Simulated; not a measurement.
# Optical response of a layer of AuI (model structure)

A sheet has no bulk dielectric constant, so the results for AuI (model structure) are given per area. The structure is a model built here, which may or may not match a known phase.

Method: DFT, PBE, plane-wave PAW, default files, scalar-relativistic, independent-particle optical response without local fields.

**1. Starting point**

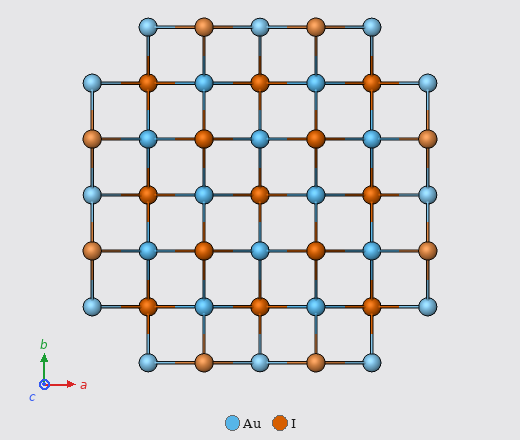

The cell as given, from above (gold blue, iodine orange). 2×2×1 cells are drawn. Some periodic images of atoms are drawn too.

The cell holds 4 atoms: 2 Au and 2 I. Its edges and angles: a = 4.449 Å, b = 4.449 Å, c = 30.795 Å, α = 90.0°, β = 90.0°, γ = 90.0°. All Ag replaced by Au in a single layer of AgI. Vacuum lies along c. The height across the vacuum is the one that the program set for its solve, not the one typed.

**2. Relaxation**

Spectra hang on bond lengths, so the cell is first brought to its minimum.

This step: DFT, PBE, plane-wave PAW, default files, scalar-relativistic, relaxation.

input.yaml

```yaml
crystal:
  lattice:
    - [4.44937324, 0.0, 0.0]
    - [0.0, 4.44937324, 0.0]
    - [0.0, 0.0, 19.6]
  atoms:
    - { symbol: Au, position: [0.5, 0.0, 0.5] }
    - { symbol: Au, position: [0.0, 0.5, 0.5] }
    - { symbol: I, position: [0.0, 0.0, 0.41078256] }
    - { symbol: I, position: [0.5, 0.5, 0.58921744] }
  periodic: [true, true, false]
kpoints:
  mp_grid: { grid: [6, 6, 1] }
scf:
  occupations: { method: fermi_dirac, width: 0.05 }
hamiltonian:
  xc: pbe
  pseudopotentials: { kind: paw }
output:
  forces: true
  stress: true
relax:
  f_tol: 0.02
  max_steps: 50
  cell: {}
```

Started as:

```
$ dft run input.yaml --threads 4 --pin off --max-ram 8192MiB --backend cpu --events-out ev --progress --plain --runs-dir out
```

Numbers of over 12 decimals in the logs are rounded to 6 here.

Log:

```text
Warning: crystal.periodic: the lattice vector that does not repeat stood 0.000° off the slab's normal, 19.600 Å along it as the deck builds it. The run solves the slab on a vector along the normal, 30.795 Å long, with every atom where it was (on the deck's vector they left 16.10 Å outside them, and the widest stretch free of ions among them is 1.75 Å). A fractional position that the run reports is one of the run's ce [...]
crystal.periodic: the lattice vector that does not repeat stood 0.000° off the slab's normal, 19.600 Å along it as the deck builds it. The run solves the slab on a vector along the normal, 30.795 Å long, with every atom where it was (on the deck's vector they left 16.10 Å outside them, and the widest stretch free of ions among them is 1.75 Å). A fractional position that the run reports is one of the run's cell, which [...]
Engine: dft, x86_64-unknown-linux-gnu
Pseudopotentials: kind: paw
Pseudopotential: Au, paw, valence charge 19, recommended cutoff 420 eV (normal), Au.paw
Pseudopotential: I, paw, valence charge 17, recommended cutoff 420 eV (normal), I.paw
Functional definition: PBE
  parameter kappa = 0.804
  parameter beta = 0.066725
  exchange = pbe_x(kappa = kappa, mu = beta*pi^2/3)
  correlation = pbe_c(beta = beta)
Crystal: 4 atoms, lattice volume = 609.639 Å³
Basis set: ecut = 420 eV, 12047 PW (Γ), exchange–correlation on 60×60×432 points (8 copies of the dense FFT grid, shifted against one another)
Bands: 44, of which v1, the nominal top of the filled ones, is band 36 counted from 1 (35 counted from 0)
Symmetry: 16 space group operations
Space group: P4/nmm (ITA 129), of the structure as read, at distance tolerance 8.5e-5 Å
k-points: 10 of 36
Non-local potential: Au, projectors of the file, l = 0: 3, l = 1: 2, l = 2: 2, l = 3: 1
Non-local potential: I, projectors of the file, l = 0: 2, l = 1: 2, l = 2: 2, l = 3: 2
PAW form: soft (Blöchl's): semilocal exchange-correlation on the pseudo side does not see the compensation charge
PAW one-centre angular grid: Au, 590 points (default); XC on 64 Gauss nodes
PAW one-centre angular grid: I, 590 points (default); XC on 64 Gauss nodes
Initial density: superposition of atomic densities (neutral atoms: chi_scale 0, normalization atom), corrected by the library's trained network
Initial wavefunctions: pseudopotential atomic-orbital guess
Functional: x = pbe(κ = 0.804, μ = 0.219515), c = pbe(β = 0.066725)
SCF iter   1: F=—  HF=-41323.873200 eV  |F-HF|=—  |Δ(HF+E_count)|=         —  Δρ=9.37e-4  dr2=1.21e-2  ethr=1.77e-3  ⟨swp⟩=17.3  Hψ=3020  notcnv=0  defer=7
preconditioner: auto → Resta (q_TF=auto, 1.911 Å⁻¹)  ε∞=2.0  [insulator: Δε(μ)=1.126 eV  Ē_g=8.909 eV  σ=0.050 eV  W_gap=1.00  n_scr=70 (ndim 8)  ℏωp=9.0 eV  f_vac=0.784  D(μ)=0.00/eV (n_scr^D=0)  ε∞_Penn≈2.0  vacuum switching on, ρ_ref=5.8e-3 e/Å³]
SCF iter   2: F=—  HF=-41323.878929 eV  |F-HF|=—  |Δ(HF+E_count)|=   5.73e-3  Δρ=5.21e-4  dr2=1.92e-3  ethr=1.68e-5  ⟨swp⟩=3.8  Hψ=1188  notcnv=0  defer=33
SCF iter   3: F=—  HF=-41323.878995 eV  |F-HF|=—  |Δ(HF+E_count)|=   6.56e-5  Δρ=2.57e-4  dr2=2.10e-4  ethr=2.66e-6  ⟨swp⟩=4.0  Hψ=933  notcnv=0  defer=33
SCF iter   4: F=—  HF=-41323.879340 eV  |F-HF|=—  |Δ(HF+E_count)|=   3.46e-4  Δρ=6.59e-5  dr2=2.35e-5  ethr=2.92e-7  ⟨swp⟩=3.0  Hψ=729  notcnv=0  defer=33
SCF iter   5: F=—  HF=-41323.879337 eV  |F-HF|=—  |Δ(HF+E_count)|=   3.10e-6  Δρ=2.12e-5  dr2=2.63e-6  ethr=3.27e-8  ⟨swp⟩=3.1  Hψ=871  notcnv=0  defer=33
SCF iter   6: F=—  HF=-41323.879342 eV  |F-HF|=—  |Δ(HF+E_count)|=   4.54e-6  Δρ=4.67e-6  dr2=1.40e-7  ethr=3.65e-9  ⟨swp⟩=3.0  Hψ=833  notcnv=0  defer=33
SCF iter   7: F=-41323.879342 eV  HF=-41323.879342 eV  |F-HF|=3.00e-8  |Δ(HF+E_count)|=   1.58e-7  Δρ=9.94e-7  dr2=7.48e-9  ethr=1.39e-10  ⟨swp⟩=7.2  Hψ=1852  notcnv=0
SCF 1 converged in 7 iterations: F = -41323.879342 eV  dr2 = 7.48e-9
  greatest PAW one-centre occupation: 1.000 electrons in one spin orbital (limit 2), on the Au atom at site 1 (counted from 0), in its partial waves of l = 0
relax step   1: F+E_penalty+E_count = -41323.87934200 eV  Δ(F+E_penalty+E_count) = +0.000e0 eV  max|allowed force component| = 9.089e-1 eV/Å  Δτ_max = 0.0000 Å  P = +1.466 N/m  Ω = 609.639 Å³  fix = [c, alpha, beta]  reactions: c +0.000 N/m  (7 SCF iters, dr2 threshold 1.00e-7 eV, accepted)
Crystal: 4 atoms, lattice volume = 612.263 Å³
Basis set: ecut = 420 eV, 12087 PW (Γ), exchange–correlation on 60×60×432 points (8 copies of the dense FFT grid, shifted against one another)
Initial density: handed on by an earlier stage of this run
Initial wavefunctions: those handed on with the density
iter 1 solved again at ethr=3.75e-5 eV; its pass at ethr=3.10e-3 eV (dr2=2.70e-2 eV) is discarded
SCF iter   1: F=—  HF=-41323.992089 eV  |F-HF|=—  |Δ(HF+E_count)|=         —  Δρ=3.55e-3  dr2=2.48e-2  ethr=3.75e-5  ⟨swp⟩=4.1  Hψ=2930  notcnv=0
preconditioner: auto → Resta (q_TF=auto, 1.910 Å⁻¹)  ε∞=2.1  [insulator: Δε(μ)=1.107 eV  Ē_g=8.609 eV  σ=0.050 eV  W_gap=1.00  n_scr=70 (ndim 8)  ℏωp=9.0 eV  f_vac=0.771  D(μ)=0.00/eV (n_scr^D=0)  ε∞_Penn≈2.1  vacuum switching on, ρ_ref=5.4e-3 e/Å³]
SCF iter   2: F=—  HF=-41323.990670 eV  |F-HF|=—  |Δ(HF+E_count)|=   1.42e-3  Δρ=1.82e-3  dr2=6.47e-3  ethr=3.45e-5  ⟨swp⟩=1.2  Hψ=446  notcnv=0
SCF iter   3: F=—  HF=-41323.991242 eV  |F-HF|=—  |Δ(HF+E_count)|=   5.72e-4  Δρ=2.44e-4  dr2=6.67e-4  ethr=8.99e-6  ⟨swp⟩=2.6  Hψ=773  notcnv=0
SCF iter   4: F=—  HF=-41323.991148 eV  |F-HF|=—  |Δ(HF+E_count)|=   9.38e-5  Δρ=1.10e-4  dr2=7.77e-5  ethr=9.27e-7  ⟨swp⟩=3.4  Hψ=829  notcnv=0
SCF iter   5: F=—  HF=-41323.991131 eV  |F-HF|=—  |Δ(HF+E_count)|=   1.77e-5  Δρ=4.99e-5  dr2=1.89e-5  ethr=1.08e-7  ⟨swp⟩=3.1  Hψ=805  notcnv=0
SCF iter   6: F=—  HF=-41323.991126 eV  |F-HF|=—  |Δ(HF+E_count)|=   4.98e-6  Δρ=1.90e-5  dr2=3.02e-6  ethr=2.63e-8  ⟨swp⟩=3.3  Hψ=832  notcnv=0
SCF iter   7: F=-41323.991125 eV  HF=-41323.991125 eV  |F-HF|=8.35e-8  |Δ(HF+E_count)|=   9.26e-7  Δρ=3.30e-6  dr2=7.01e-8  ethr=5.56e-10  ⟨swp⟩=5.4  Hψ=2261  notcnv=0
SCF 2 converged in 7 iterations: F = -41323.991125 eV  dr2 = 7.01e-8
relax step   2: F+E_penalty+E_count = -41323.99112489 eV  Δ(F+E_penalty+E_count) = -1.118e-1 eV  max|allowed force component| = 2.555e-1 eV/Å  Δτ_max = 0.1970 Å  P = -1.493 N/m  Ω = 612.263 Å³  energy of the carried Pulay correction = -9.467e-5 eV  fix = [c, alpha, beta]  reactions: c +0.000 N/m  (7 SCF iters, dr2 threshold 4.00e-7 eV, accepted)
Crystal: 4 atoms, lattice volume = 598.611 Å³
Basis set: ecut = 420 eV, 11807 PW (Γ), exchange–correlation on 60×60×432 points (8 copies of the dense FFT grid, shifted against one another)
iter 1 solved again at ethr=2.52e-6 eV; its pass at ethr=3.10e-3 eV (dr2=1.82e-3 eV) is discarded
SCF iter   1: F=—  HF=-41324.028451 eV  |F-HF|=—  |Δ(HF+E_count)|=         —  Δρ=5.56e-4  dr2=2.14e-3  ethr=2.52e-6  ⟨swp⟩=4.1  Hψ=2881  notcnv=0
preconditioner: auto → Resta (q_TF=auto, 1.917 Å⁻¹)  ε∞=2.1  [insulator: Δε(μ)=1.062 eV  Ē_g=8.702 eV  σ=0.050 eV  W_gap=1.00  n_scr=70 (ndim 8)  ℏωp=9.1 eV  f_vac=0.771  D(μ)=0.00/eV (n_scr^D=0)  ε∞_Penn≈2.1  vacuum switching on, ρ_ref=5.5e-3 e/Å³]
SCF iter   2: F=—  HF=-41324.028044 eV  |F-HF|=—  |Δ(HF+E_count)|=   4.07e-4  Δρ=2.31e-4  dr2=3.82e-4  ethr=2.52e-6  ⟨swp⟩=2.3  Hψ=634  notcnv=0
SCF iter   3: F=—  HF=-41324.027964 eV  |F-HF|=—  |Δ(HF+E_count)|=   8.02e-5  Δρ=1.21e-4  dr2=4.10e-5  ethr=5.31e-7  ⟨swp⟩=2.6  Hψ=615  notcnv=0
SCF iter   4: F=—  HF=-41324.027967 eV  |F-HF|=—  |Δ(HF+E_count)|=   2.77e-6  Δρ=2.37e-5  dr2=3.62e-6  ethr=5.69e-8  ⟨swp⟩=2.2  Hψ=820  notcnv=0
SCF iter   5: F=-41324.027967 eV  HF=-41324.027967 eV  |F-HF|=1.35e-7  |Δ(HF+E_count)|=   8.85e-8  Δρ=6.30e-6  dr2=1.37e-7  ethr=5.56e-10  ⟨swp⟩=5.6  Hψ=2365  notcnv=0
SCF 3 converged in 5 iterations: F = -41324.027967 eV  dr2 = 1.37e-7
relax step   3: F+E_penalty+E_count = -41324.02796698 eV  Δ(F+E_penalty+E_count) = -3.684e-2 eV  max|allowed force component| = 3.745e-2 eV/Å  Δτ_max = 0.0113 Å  P = -0.872 N/m  Ω = 598.611 Å³  energy of the carried Pulay correction = +4.024e-4 eV  fix = [c, alpha, beta]  reactions: c +0.000 N/m  (5 SCF iters, dr2 threshold 4.00e-7 eV, accepted)
[...]
relax step   4: F+E_penalty+E_count = -41324.06496290 eV  Δ(F+E_penalty+E_count) = -3.700e-2 eV  max|allowed force component| = 1.825e-1 eV/Å  Δτ_max = 0.0454 Å  P = +0.088 N/m  Ω = 564.616 Å³  energy of the carried Pulay correction = +1.691e-3 eV  fix = [c, alpha, beta]  reactions: c +0.000 N/m  (6 SCF iters, dr2 threshold 4.00e-7 eV, accepted)
[...]
relax step   5: F+E_penalty+E_count = -41324.07708241 eV  Δ(F+E_penalty+E_count) = -1.212e-2 eV  max|allowed force component| = 7.084e-2 eV/Å  Δτ_max = 0.0553 Å  P = +0.098 N/m  Ω = 550.392 Å³  energy of the carried Pulay correction = +2.252e-3 eV  fix = [c, alpha, beta]  reactions: c +0.000 N/m  (6 SCF iters, dr2 threshold 4.00e-7 eV, accepted)
[...]
relax step   6: F+E_penalty+E_count = -41324.07831460 eV  Δ(F+E_penalty+E_count) = -1.232e-3 eV  max|allowed force component| = 5.969e-3 eV/Å  Δτ_max = 0.0202 Å  P = -0.029 N/m  Ω = 547.804 Å³  energy of the carried Pulay correction = +2.356e-3 eV  fix = [c, alpha, beta]  reactions: c +0.000 N/m  (5 SCF iters, dr2 threshold 3.14e-7 eV, accepted)
Initial wavefunctions: pseudopotential atomic-orbital guess (no wavefunctions were taken with the density)
iter 1 solved again at ethr=5.49e-7 eV; its pass at ethr=3.10e-3 eV (dr2=3.95e-4 eV) is discarded
SCF iter   1: F=—  HF=-41324.076135 eV  |F-HF|=—  |Δ(HF+E_count)|=         —  Δρ=7.74e-5  dr2=5.29e-6  ethr=5.49e-7  ⟨swp⟩=5.9  Hψ=4978  notcnv=0
preconditioner: auto → Resta (q_TF=auto, 1.945 Å⁻¹)  ε∞=2.2  [insulator: Δε(μ)=1.007 eV  Ē_g=8.875 eV  σ=0.050 eV  W_gap=1.00  n_scr=70 (ndim 8)  ℏωp=9.5 eV  f_vac=0.760  D(μ)=0.00/eV (n_scr^D=0)  ε∞_Penn≈2.2  vacuum switching on, ρ_ref=5.7e-3 e/Å³]
SCF iter   2: F=—  HF=-41324.076172 eV  |F-HF|=—  |Δ(HF+E_count)|=   3.71e-5  Δρ=3.72e-5  dr2=1.19e-6  ethr=7.35e-9  ⟨swp⟩=3.1  Hψ=950  notcnv=0
SCF iter   3: F=—  HF=-41324.076174 eV  |F-HF|=—  |Δ(HF+E_count)|=   1.82e-6  Δρ=8.55e-6  dr2=3.60e-7  ethr=1.65e-9  ⟨swp⟩=3.0  Hψ=811  notcnv=0
SCF iter   4: F=—  HF=-41324.076174 eV  |F-HF|=—  |Δ(HF+E_count)|=   5.53e-9  Δρ=2.23e-6  dr2=2.16e-8  ethr=5.00e-10  ⟨swp⟩=3.2  Hψ=915  notcnv=0
SCF iter   5: F=—  HF=-41324.076174 eV  |F-HF|=—  |Δ(HF+E_count)|=   1.62e-8  Δρ=8.22e-7  dr2=1.78e-9  ethr=3.00e-11  ⟨swp⟩=3.6  Hψ=819  notcnv=0
SCF iter   6: F=—  HF=-41324.076174 eV  |F-HF|=—  |Δ(HF+E_count)|=   7.02e-9  Δρ=1.49e-7  dr2=9.32e-11  ethr=2.48e-12  ⟨swp⟩=3.5  Hψ=942  notcnv=0
SCF iter   7: F=-41324.076174 eV  HF=-41324.076174 eV  |F-HF|=4.07e-10  |Δ(HF+E_count)|=   1.79e-9  Δρ=2.63e-8  dr2=4.77e-12  ethr=1.00e-12  ⟨swp⟩=9.8  Hψ=2562  notcnv=0
SCF 7 converged in 7 iterations: F = -41324.076174 eV  dr2 = 4.77e-12
relax step   7: F+E_penalty+E_count = -41324.07617376 eV  Δ(F+E_penalty+E_count) = +2.141e-3 eV  max|allowed force component| = 5.544e-3 eV/Å  Δτ_max = 0.0000 Å  P = -0.034 N/m  Ω = 547.804 Å³  fix = [c, alpha, beta]  reactions: c +0.000 N/m  stress off target by 3.37e-2 N/m on what of the cell is left free  SCF on the basis re-selected at this cell (its energy is not comparable with the rows above)  (7 SCF iters)
basis re-selected at this cell: Δ(F+E_penalty+E_count) = +2.141e-3 eV, ΔP = -0.005 N/m vs the last step (what re-selecting the basis moved, of the pressure what is left beyond the Pulay correction that the steps carried, after the strain that the cell walked since its last selection, with what the two solves' SCF thresholds leave and, on support functions, any second-order correction that the steps lacked; it is no m [...]
SCF converged after 7 iterations
Free energy (F): -41324.076174 eV
Harris-Foulkes:  -41324.076174 eV  (|F-HF|=4.07e-10)
Internal energy: -41324.076167 eV  (E = F + TS)
E sigma→0 (E₀):  -41324.076170 eV
Entropy (-TS):   -0.000007 eV (-0.002 meV/atom)
Fermi energy:    -4.704046 eV
--- Per-component energies (eV) ---
  E_band       = -2498.776695
  E_kinetic    = 1587.102491
  E_local      = -166846.628176  (includes V_loc(G=0)·N_el)
  E_nonlocal   = -30.305833
  E_hartree    = 82575.952647
  E_xc         = -708.797510
  E_vxc        = -802.972000  (∫ρ·V_xc dr)
  E_paw        = -29047.399934  (= ΣΔE_a)
  E_vpaw       = -1557.881118  (= ΣTr[D̂ρ^β])
  E_aug_tail   = 0.002830  (compensation charges beyond the density's cutoff)
  E_ewald      = 71145.997319
  E_smearing   = -0.000007  (= −TS)
  E_closure    = -0.000000  (closes the sum)
  Σ components = -41324.076174   (vs F -41324.076174, Δ=0.00e0)
--- Forces (eV/Å), atoms counted from 1 ---
  atom   1  Au     0.00000000     0.00000000     0.00000000
  atom   2  Au     0.00000000     0.00000000    -0.00000000
  atom   3  I      0.00000000     0.00000000     0.00554359
  atom   4  I      0.00000000     0.00000000    -0.00554359
  max |Σ_I F_I| component: 0.00e0 eV/Å
--- 2D stress c σ (N/m, compression-positive) ---
       -0.033663      -0.000000       0.000000
       -0.000000      -0.033663       0.000000
        0.000000       0.000000       0.000000
  P = ½ c Tr σ = -0.0337 N/m
--- Relaxed structure (6 steps of the walk, 6 accepted, 1 SCFs on fresh bases) ---
  F+E_penalty+E_count = -41324.07617376 eV   max|allowed force component| = 5.544e-3 eV/Å   (the final SCF, on the basis selected at the relaxed cell)
  cell:  # Å, volume = 547.8035 Å³
    - [4.217691, 0, 0.0]
    - [0, 4.217691, 0.0]
    - [0.0, 0.0, 30.794647296]
  atoms:
    - { symbol: Au, position: [0.500000, 0, 0.318237] }
    - { symbol: Au, position: [0, 0.500000, 0.318237] }
    - { symbol: I, position: [0, 0, 0.251498] }
    - { symbol: I, position: [0.500000, 0.500000, 0.384976] }
```

Wall time 29 s (4 threads of Intel Xeon Platinum 8488C (Sapphire Rapids), shared host); peak memory 1.2 GiB.

With the open boundary the program solves in a cell lengthened to 30.8 Å along the normal; volumes below are of that cell.

Relaxation path:

```
step  energy less that of the first step (eV)  largest force component (eV/Å)  volume (Å³)
   1                                   0.0000                          0.9089       609.64
   2                                  -0.1118                          0.2555       612.26
   3                                  -0.1486                          0.0375       598.61
   4                                  -0.1856                          0.1825       564.62
   5                                  -0.1977                          0.0708       550.39
   6                                  -0.1990                          0.0060       547.80
  7*                                  -0.1968                          0.0055       547.80
```

Relaxation steps marked * repeat the geometry before them on a plane-wave basis chosen anew for their cell, so energy and pressure can jump there.

The run keeps the 16 symmetry operations that it works with, so distortions that break them were not tested.

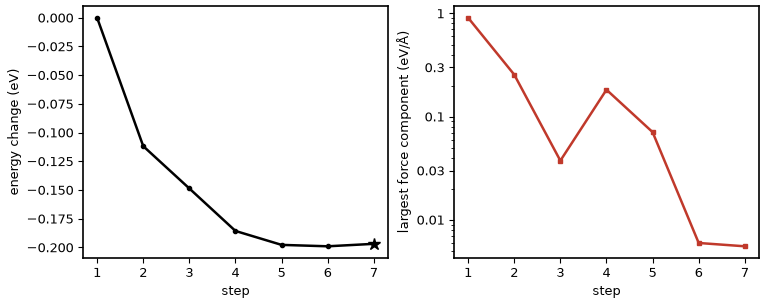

Energy and largest force along the relaxation. Stars mark steps on a basis chosen anew.

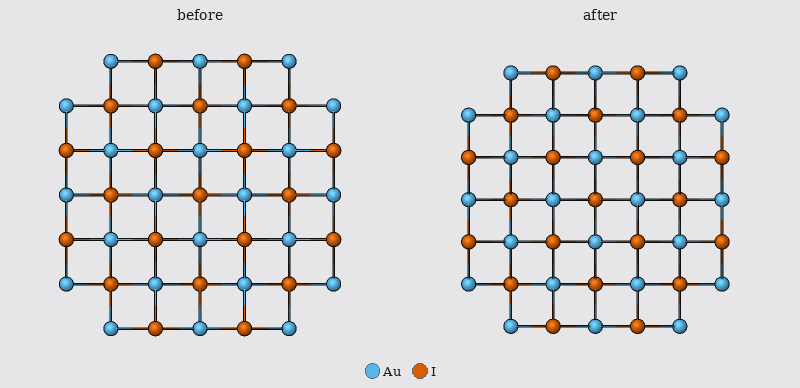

The structure before and after the relaxation, drawn at the same scale.

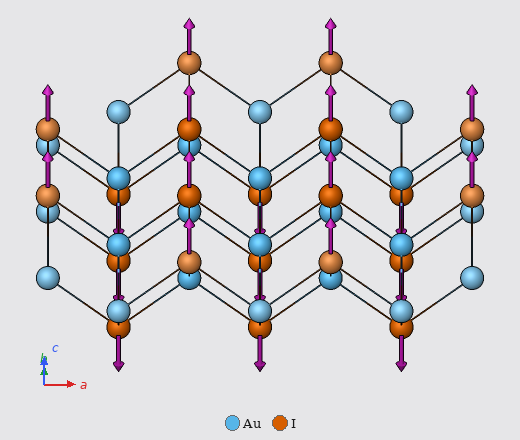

Displacements in the relaxation, exaggerated, measured against the changing cell; the longest in the cell stands for 0.31 Å. 2×2×1 cells are drawn. Some periodic images of atoms are drawn too.

```
cell as run  before  after  change
      a (Å)   4.449  4.218  -5.2 %
      b (Å)   4.449  4.218  -5.2 %
```

The atoms that moved most (Å, along periodic axes as changes of fractional coordinates times the final cell, across vacuum about the mean position):

```
atom     dx     dy      dz  length
  I3  0.000  0.000  -0.307   0.307
  I4  0.000  0.000   0.307   0.307
```

Final coordinates:

```xyz
4
Lattice="4.2177 0.0000 0.0000 0.0000 4.2177 0.0000 0.0000 0.0000 30.7946" Properties=species:S:1:pos:R:3
Au    2.1088    0.0000    9.8000
Au    0.0000    2.1088    9.8000
I     0.0000    0.0000    7.7448
I     2.1088    2.1088   11.8552
```

The relaxation ends with a largest force component of 0.0055 eV/Å.

(Continued in part 2 of 3.)

[Logs are printed without paths, hosts, clocks, repeated set-up lines and the standing remarks that a program may print on its own settings, such as how far it seeks lower states.]

[Hosts, paths, dates, database ids (printed as entryN), source tags and the programs' standing remarks are cut or masked in the printed files.]
